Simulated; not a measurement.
**Run report: B6, single-point calculation**

The run: single-point calculation of B6. Method and program: RKS PBE0-D4/def2-SVP.

The geometry comes from this level: PBE0-D4/def2-SVP.

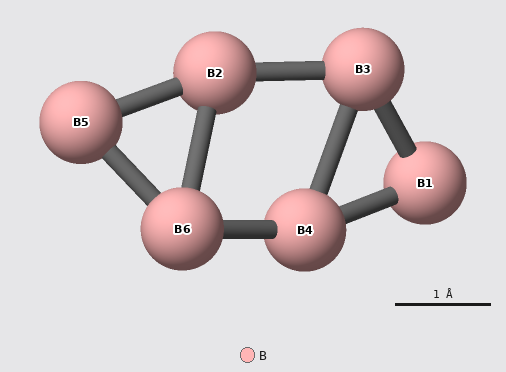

*The structure as given in the input (ball-and-stick view, seen at a tilt; atoms are numbered from 1 in the order of the input).*

Bond lengths as drawn: B–B 1.55 to 1.80 Å.

**The input**
```yaml
crystal:
  periodic: [false, false, false]
  atoms:
    - {symbol: B, position_ang: [-2.000335, 0.293145, -0.022126]}
    - {symbol: B, position_ang: [0.496200, -0.816182, -0.139347]}
    - {symbol: B, position_ang: [-1.035256, -0.875337, 0.321771]}
    - {symbol: B, position_ang: [-0.505443, 0.821458, 0.038922]}
    - {symbol: B, position_ang: [1.959967, -0.270104, -0.416323]}
    - {symbol: B, position_ang: [1.084866, 0.847019, 0.217093]}
basis:
  gaussian: {orbitals: def2-SVP, initial_orbitals: start.molden}
hamiltonian: {xc: pbe0, dispersion: d4}
scf: {omitted_lower_state_checks: [starts]}
output: {orbitals: {seedname: orbitals}}
```

Machine: 4 threads of Arm Neoverse V1, 23 GiB of memory available, shared host.

Launched with:
```bash
dft run in.yaml --threads 4 --pin off --events-out ev --progress --plain --max-ram 3916MiB
```

**Output**
```
Functional definition: PBE0
  name "PBE0"
  cite "Adamo & Barone, J. Chem. Phys. 110, 6158 (1999) doi:10.1063/1.478522"
  cite "Perdew, Burke & Ernzerhof, Phys. Rev. Lett. 77, 3865 (1996) doi:10.1103/PhysRevLett.77.3865"
  parent pbe
  parameter a = 0.25
  parameter kappa = 0.804
  parameter beta = 0.06672455060314922
  exchange = (1 - a)*pbe_x(kappa = kappa, mu = beta*pi^2/3) + a*exact_x
  correlation = pbe_c(beta = beta)
these checks for a lower state are left out or cut short: starts
924 factors; their error is unknown
mean field evaluation 1: about -4039.4810 eV, gradient 3.1e0 eV
mean field evaluation 2: about -4039.5186 eV, gradient 3.3e-2 eV
mean field evaluation 4: about -4039.5013 eV, gradient 8.7e-5 eV
mean field evaluation 8: about -4039.5013 eV, gradient 1.1e-5 eV
mean field -4039.50128448 eV, -148.4489341325 hartree, gradient 1.1e-5 eV, S^2 0.000000; 0 other end points of the search recorded, 0 dependent functions left out
reference -4039.50130763 eV, -148.4489349830 hartree; 15, 15 occupied and 69, 69 virtual orbitals, 924 factors
Total energy: -4039.65538730 eV, -148.4545973067 hartree
Checks for a lower state left out: starts
```

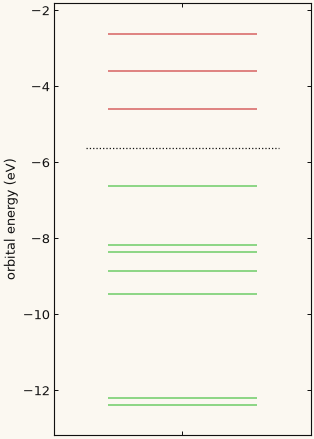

*Orbital energies near the frontier; the dotted line parts filled from empty levels, and levels within 0.02 eV of each other stand side by side.*

Highest filled −6.63 eV, lowest empty −4.60 eV, 2.03 eV apart.

**Summary**

```json
{"quantity": "outcome", "value": "converged"}
{"quantity": "total energy", "value": "−4039.6554 eV"}
{"quantity": "mean-field energy", "value": "−4039.5013 eV"}
{"quantity": "dispersion energy", "value": "−0.1541 eV"}
{"quantity": "SCF solution under orbital rotations", "value": "stable"}
{"quantity": "HOMO", "value": "−6.63 eV"}
{"quantity": "LUMO", "value": "−4.60 eV"}
{"quantity": "wall time", "value": "0.65 s (CPU time 2.2 s)"}
{"quantity": "peak memory", "value": "0.14 GiB"}
```
